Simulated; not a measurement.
# Electron bands of TaSe₂

A single layer of TaSe₂ with a hexagonal cell, 3.3 Å from its lowest to its highest nuclei, a = 3.501 Å in the plane. These bands were calculated with the PBE functional (a plane-wave cutoff of 420 eV and 9 × 9 × 1 k-points). Zero is the Fermi level.

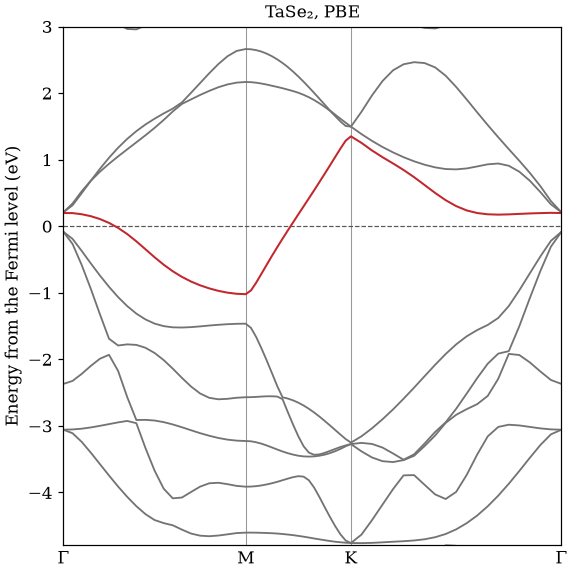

One band crosses the Fermi level on these lines, so there is no gap. It runs from −1.02 eV at M to 1.35 eV at K. Spin–orbit coupling is left out.

Run time: 5.5 s on 4 threads of AMD EPYC 7R43 (Zen 3), shared host (SCF and bands, PBE, TaSe2, 3 atoms, k-mesh 9×9×1, cutoff 420 eV).
